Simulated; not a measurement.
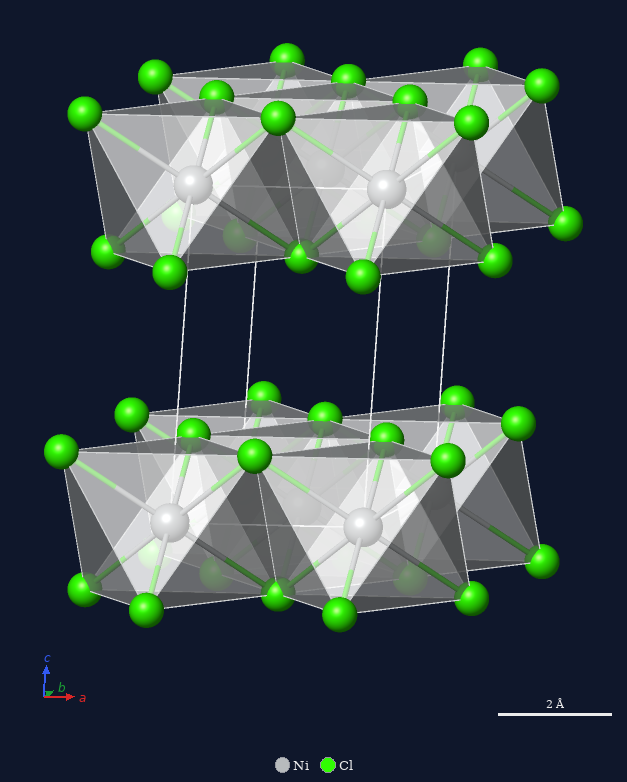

Fig. 1: The structure as given in the input (polyhedral view of the reduced cell, seen slightly off an axis; polyhedra are completed across the faces of the cell). An atom can appear more than once, as a periodic image.

**Single-point calculation of NiCl2**

NiCl2 (6 atoms in the cell), computed with DFT PBE+U, scalar-relativistic, plane waves, PAW, Ueff = 7.2 eV on Ni d, spin-polarised.

The structure derives from an entry of the Crystallography Open Database. It belongs to a series of runs on one base structure; here: ferromagnetic, doubled cell. Figures and captions count atoms from 1; the log counts them from 0 in places.

### Input
```yaml
crystal:
  lattice:
    - [3.0426781867, -1.756727889, 0.0021821494]
    - [1.0088549031, 1.756727889, 5.8276330757]
    - [-4.0676465672, 0.0, 11.6509018526]
  atoms:
    - { symbol: Ni, position: [0.0, 0.0, 0.0], spin: 2.0 }
    - { symbol: Cl, position: [0.2564279456, 0.2564279456, 0.2564930301] }
    - { symbol: Cl, position: [0.7435720544, 0.7435720544, 0.7435069699] }
    - { symbol: Ni, position: [0.0, 0.0, 0.5], spin: 2.0 }
    - { symbol: Cl, position: [0.2564279456, 0.2564279456, 0.7564930301] }
    - { symbol: Cl, position: [0.7435720544, 0.7435720544, 0.2435069699] }
basis:
  ecutwfc: 420
  ecutrho_ratio: 4
kpoints:
  mp_grid: { grid: [10, 10, 6] }
hamiltonian:
  xc: pbe
  hubbard: { sites: [{ species: Ni, l: d, u_eff: 7.2 }] }
scf:
  occupations: { method: gaussian, width: 0.05 }
  lower_state_search: "off"
output:
  forces: true
  stress: true
  eigenvalues: true
  populations: true
  hubbard: { sites: [{ species: Ni, l: d }] }
magnetization:
  spin_polarized: true
checkpoint:
  read: start.run
  write: ck
  compress: false
  write_wavefunctions: false
  write_every: 100000
```

Run on 4 threads of Intel Xeon @ 2.50GHz (Skylake/Cascade Lake), 189 GiB of memory available, shared host.

Command:
```bash
dft run input.yaml --threads 4 --pin off --max-ram 9216MiB --backend cpu --events-out ev --progress --plain --runs-dir out
```

### What the program printed
```
basis.fft_grid_basis auto: the FFT boxes are laid along the combinations [[1, 0, 0], [0, 1, 0], [1, -2, 1]] of the cell's own vectors, 3.513, 6.170 and 6.085 Å long. The dense box has 24×45×45 points. Along the cell's own vectors, as sized, it would have 24×45×90, 2.00 times as many. Of the 4 symmetry operations that the crystal satisfies within crystal.symmetry.tolerance (time reversal apart; of a slab, those that keep its plane) the dense box along the cell's own vectors carries 4, and the one as laid loses 2 of those. basis.fft_grid_basis: typed keeps the cell's own vectors: state it where this run's energies or levels are differenced outside the engine with another run's, or held beside a run that keeps those vectors.
Ni: projections on atomic orbitals take those of the free atom [Ne] 3s2 3p6 3d8 4s2, of charge +0.00 (hamiltonian.pseudopotentials.projection_atoms); the dataset's partial waves leave at most 1.6e-6 of an orbital's norm unspanned inside its sphere
Cl: projections on atomic orbitals take those of the free atom [Ne] 3s2 3p5, of charge +0.00 (hamiltonian.pseudopotentials.projection_atoms); the dataset's partial waves leave at most 2.1e-7 of an orbital's norm unspanned inside its sphere
Engine: dft, x86_64-unknown-linux-gnu
Pseudopotentials: kind: paw
Pseudopotential: Ni, paw, valence charge 18, recommended cutoff 420 eV (normal), Ni.paw
Pseudopotential: Cl, paw, valence charge 7, recommended cutoff 420 eV (normal), Cl.paw
Functional definition: PBE
  parameter kappa = 0.804
  parameter beta = 0.06672455060314922
  exchange = pbe_x(kappa = kappa, mu = beta*pi^2/3)
  correlation = pbe_c(beta = beta)
Crystal: 6 atoms, lattice volume = 124.583 Å³
Basis set: ecut = 420 eV, 2451 PW (Γ), FFT grids on a1, a2, a1−2a2+a3, exchange–correlation on 48×90×90 points (8 copies of the dense FFT grid, shifted against one another)
Bands: 41, of which v1, the nominal top of the filled ones, is band 32 counted from 1 (31 counted from 0)
Symmetry: 4 space group operations
Space group: C2/m (ITA 12), of the structure as read, at distance tolerance 5.0e-5 Å
Magnetic group: BNS 12.58 (UNI 65), of the structure as read, at distance tolerance 5.0e-5 Å
k-points: 304 of 600
Non-local potential: Ni, projectors of the file, l = 0: 3, l = 1: 2, l = 2: 3, l = 3: 1
Non-local potential: Cl, projectors of the file, l = 0: 2, l = 1: 2, l = 2: 2
PAW form: soft (Blöchl's): semilocal exchange-correlation on the pseudo side does not see the compensation charge
PAW one-centre angular grid: Ni, 590 points (default); XC on 64 Gauss nodes
PAW one-centre angular grid: Cl, 110 points (default); XC on 64 Gauss nodes
Initial density: read from a saved state, or passed on in memory by an earlier SCF of this step, an earlier step, the calling program or the single point that the run made first
Stability of the state it starts from, as read at its close in the collinear treatment: not read negative (Ritz values of 1 − χ₀K, real part plus size of imaginary part, from 0.56 to 0.87, by its mixing steps under the symmetry group of the SCF that read it); its run was given moments
Starting moments: Σ|m| = 4 μB on 2 of 6 sites; this step starts from the density that it was given
Initial wavefunctions: pseudopotential atomic-orbital guess
Functional: x = pbe(κ = 0.804, μ = 0.2195149727645171), c = pbe(β = 0.06672455060314922)
iter 1 solved again at ethr=3.89e-7 eV; its pass at ethr=3.10e-3 eV (dr2=2.49e-4 eV) is discarded
SCF iter   1: F=—  HF=-15998.576101 eV  |F-HF|=—  |Δ(HF+E_count)|=         —  Δρ=1.19e-5 (↑1.19e-5 ↓8.34e-6)  dr2=4.23e-7  dr2_m=1.61e-8  M=4.000 μB ∫|m|=4.061 μB  β_m=0.30  ethr=3.89e-7  ⟨swp⟩=3.1  Hψ=167682  notcnv=0
preconditioner: auto → Resta (q_TF=auto, 2.442 Å⁻¹)  ε∞=4.5  [insulator: Δε(μ)=3.376 eV  Ē_g=12.354 eV  σ=0.050 eV  W_gap=1.00  n_scr=30 (ndim 8)  ℏωp=23.0 eV  f_vac=0.124  D(μ)=0.00/eV (n_scr^D=0)  ε∞_Penn≈4.5]
spin=Collinear: Resta preconditioning applied to the charge; magnetization (m = ρ↑ − ρ↓) channel mixes plain (no charge-response kernel on spin).
SCF iter   2: F=—  HF=-15998.576099 eV  |F-HF|=—  |Δ(HF+E_count)|=   1.27e-6  Δρ=8.58e-6 (↑8.58e-6 ↓5.11e-6)  dr2=1.64e-7  dr2_m=8.97e-9  M=4.000 μB ∫|m|=4.061 μB  β_m=0.54  ethr=6.61e-10  ⟨swp⟩=2.2  Hψ=43560  notcnv=0
SCF iter   3: F=-15998.576099 eV  HF=-15998.576099 eV  |F-HF|=1.72e-9  |Δ(HF+E_count)|=   1.58e-8  Δρ=2.92e-6 (↑2.92e-6 ↓2.91e-6)  dr2=1.90e-8  dr2_m=2.02e-9  M=4.000 μB ∫|m|=4.061 μB  ethr=1.56e-10  ⟨swp⟩=6.3  Hψ=91985  notcnv=0
SCF 1 converged in 3 iterations: F = -15998.576099 eV  dr2 = 1.90e-8
  greatest PAW one-centre occupation: 1.002 electrons in one spin orbital (limit 2), on the Ni atom at site 3 (counted from 0), in its partial waves of l = 1
SCF converged after 3 iterations
Magnetization: 4.0000 μB (34.0000 up, 30.0000 down)
Absolute magnetization: 4.0573 μB (∫|ρ↑−ρ↓|, with the PAW one-centre terms)
Spin contamination: 0.0039 ħ² per cell (⟨S²⟩ above its minimum at these occupations)
Per-site moments (μB) at R_I (Å): [(1.7248886132527586, 1.0036502463917891), (0.10460694278342325, 1.0036502463917893), (0.10460694278342333, 1.0036502463917891), (1.7248886132527586, 1.0036502463917891), (0.1046069427834231, 1.0036502463917893), (0.10460694278342333, 1.0036502463917891)]
Free energy (F): -15998.576099 eV
Harris-Foulkes:  -15998.576099 eV  (|F-HF|=1.72e-9)
Internal energy: -15998.576099 eV  (E = F + TS)
E sigma→0 (E₀):  -15998.576099 eV
Fermi energy:    5.787105 eV
--- Per-component energies (eV) ---
  E_band       = -1155.295216
  E_kinetic    = 1190.760800
  E_local      = -12584.218824  (includes V_loc(G=0)·N_el)
  E_nonlocal   = 1393.660273
  E_hartree    = 5317.444641
  E_xc         = -591.735444
  E_vxc        = -698.228071  (∫ρ·V_xc dr)
  E_hubbard    = 1.906665  (on-site DFT+U / exact-exchange correction)
  E_vhub       = -55.752583  (the Hubbard potential's part of the band-sum identity)
  E_paw        = -5897.575881  (= ΣΔE_a)
  E_vpaw       = -1036.400951  (= ΣTr[D̂ρ^β])
  E_aug_tail   = 0.001398  (compensation charges beyond the density's cutoff)
  E_ewald      = -4828.819727
  E_smearing   = -0.000000  (= −TS)
  E_closure    = 0.000000  (closes the sum)
  Σ components = -15998.576099   (vs F -15998.576099, Δ=0.00e0)
--- Forces (eV/Å), atoms counted from 1 ---
  atom   1  Ni     0.00000000     0.00000000     0.00000000
  atom   2  Cl    -0.00002125    -0.00006382     0.00223621
  atom   3  Cl     0.00002125     0.00006382    -0.00223621
  atom   4  Ni     0.00000000     0.00000000     0.00000000
  atom   5  Cl    -0.00002125    -0.00006382     0.00223621
  atom   6  Cl     0.00002125     0.00006382    -0.00223621
  max |Σ_I F_I| component: 3.39e-21 eV/Å
--- Stress (GPa, compression-positive) ---
        1.700356      -0.000057       0.000733
       -0.000039       1.698345       0.000053
        0.000619      -0.000072       1.747135
  P = ⅓ Tr σ = 1.7153 GPa (17.153 kbar)
--- Band table (eV; the first three rows and the last of 608) ---
  k-point 0 ↑: bands = ["-100.2567", "-100.2566", "-60.6248", "-60.6234", "-60.6229", "-60.6229", "-60.5881", "-60.5879", "-10.4434", "-9.5025", "-9.4826", "-9.4242", "-2.9479", "-2.9478", "-2.8464", "-2.2823", "-2.0583", "-1.9844", "-1.5097", "-1.5096", "-1.4032", "-1.2899", "0.3256", "0.4822", "0.8070", "2.3011", "2.5525", "3.5878", "3.5880", "3.7673", "4.0115", "4.0236", "4.0282", "4.0283", "9.2827", "9.5731", "11.0081", "11.4409", "13.0334", "13.8726", "13.8729"]
  k-point 1 ↑: bands = ["-100.2567", "-100.2566", "-60.6247", "-60.6234", "-60.6230", "-60.6229", "-60.5881", "-60.5879", "-10.3915", "-9.6009", "-9.4548", "-9.4263", "-2.9386", "-2.9169", "-2.8506", "-2.3449", "-2.0034", "-1.9445", "-1.5301", "-1.5023", "-1.4437", "-1.3134", "0.3813", "0.7086", "0.8249", "2.3852", "2.5017", "3.2815", "3.5002", "3.7187", "3.8606", "4.0065", "4.0104", "4.0202", "9.6083", "9.7590", "11.3227", "11.5002", "13.1821", "13.4288", "14.0604"]
  k-point 2 ↑: bands = ["-100.2566", "-100.2566", "-60.6243", "-60.6234", "-60.6233", "-60.6230", "-60.5881", "-60.5880", "-10.2446", "-9.7949", "-9.4434", "-9.4312", "-2.9151", "-2.8641", "-2.8260", "-2.5044", "-1.8670", "-1.8406", "-1.5893", "-1.5409", "-1.4774", "-1.3700", "0.5959", "0.8566", "1.2139", "2.4611", "2.5853", "2.6150", "3.2338", "3.2579", "3.8451", "3.9608", "4.0080", "4.0100", "10.2315", "10.3003", "11.5985", "11.8371", "12.9278", "13.5051", "14.5042"]
  k-point 303 ↓: bands = ["-98.0693", "-98.0693", "-58.4820", "-58.4820", "-58.4812", "-58.4812", "-58.4626", "-58.4626", "-9.3356", "-9.3356", "-9.1144", "-9.1144", "-0.9865", "-0.9865", "-0.6906", "-0.6906", "-0.4895", "-0.4895", "0.6478", "0.6478", "1.3871", "1.3871", "1.8666", "1.8666", "2.4683", "2.4683", "2.8197", "2.8197", "3.0446", "3.0446", "7.6212", "7.6212", "7.7252", "7.7252", "11.0240", "11.0240", "12.5280", "12.5280", "13.6250", "13.6250", "14.3204"]
Occupation matrices written to [file]
--- Löwdin populations: 6 sites ---
  site symbol       q [e]    m [muB]
     0     Ni     16.8695     1.6988
     1     Cl      7.4816     0.1502
     2     Cl      7.4816     0.1502
     3     Ni     16.8695     1.6988
     4     Cl      7.4816     0.1502
     5     Cl      7.4816     0.1502
  spilling = 0.005229 (of n_electrons = 64.000000)
--- Occupation matrices: 2 shells (run DFT+U table (all-electron-ortho-atomic); ε = 5.69e-3) ---
  Ni0 d_3D: site group C2h (2/m); on the run's cell Ci (-1)
  Ni0 d_3D up     Tr n = 4.9919  λ = 0.998 0.998 0.998 0.998 0.999  [5× z2 0.20 (T2g 0.60) Ag(0.60)/Ag(1.00)]
  Ni0 d_3D dn     Tr n = 3.2811  λ = 0.145 0.145 0.997 0.997 0.997  [2× yz 0.33 (Eg 1.00) Ag(0.50)/Ag(1.00) | 3× z2 0.33 (T2g 1.00) Ag(0.67)/Ag(1.00)]
  Ni3 d_3D: site group C2h (2/m); on the run's cell Ci (-1)
  Ni3 d_3D up     Tr n = 4.9919  λ = 0.998 0.998 0.998 0.998 0.999  [5× z2 0.20 (T2g 0.60) Ag(0.60)/Ag(1.00)]
  Ni3 d_3D dn     Tr n = 3.2811  λ = 0.145 0.145 0.997 0.997 0.997  [2× yz 0.33 (Eg 1.00) Ag(0.50)/Ag(1.00) | 3× z2 0.33 (T2g 1.00) Ag(0.67)/Ag(1.00)]
  Tr n, λ and their labels are of the run-group-symmetrised matrices; stabiliser: 4 of 8 elements of G0×{1,Θ} (closed), max defect 1.2e-15 at τ = 1.2e-3
```

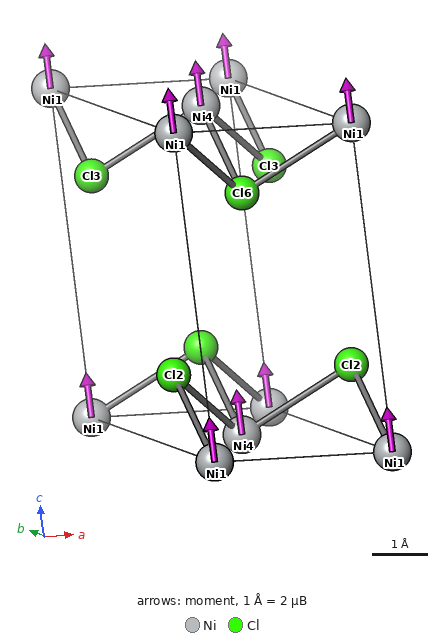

Fig. 2: Magnetic moments of the sites as pink arrows (ball-and-stick view of the reduced cell, seen slightly off an axis; atoms are numbered from 1 in the order of the input); small moments hardly show. The run is collinear, so the axis drawn is arbitrary. Site moments: Ni1, Ni4 (1.72 μB); all 4 Cl atoms (0.10 μB). They are counted near the atoms and needn't add up to the moment of the cell.

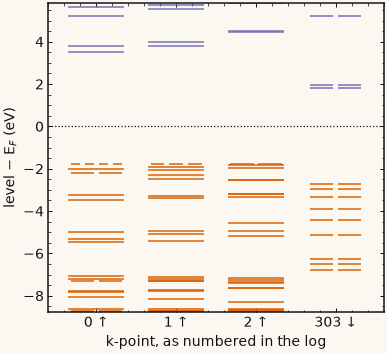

Fig. 3: Kohn–Sham levels near the Fermi level (dotted) at the few k-points that the log prints; levels within 0.02 eV of each other stand side by side. Among these points the highest filled and lowest empty levels are 3.59 eV apart; the gap on the full mesh, 3.38 eV, has an edge at a point that isn't printed.

### Summary

| quantity | value |
| --- | --- |
| outcome | converged |
| space group (tolerance 0.01 Å) | R-3m (166) |
| electrons treated | 64 |
| free energy | −15998.5761 eV |
| Fermi energy | 5.787 eV |
| gap on the k-point mesh | 3.38 eV |
| net moment of the cell | 4.00 μB |
| integrated absolute moment | 4.06 μB |
| pressure | 1.72 GPa |
| largest force (length of the vector) | 0.002 eV/Å |
| wall time | 79 s (CPU time 4.9 min) |
| peak memory | 2.6 GiB |

### Remarks

The program warns: the state was not tested for a lower one.
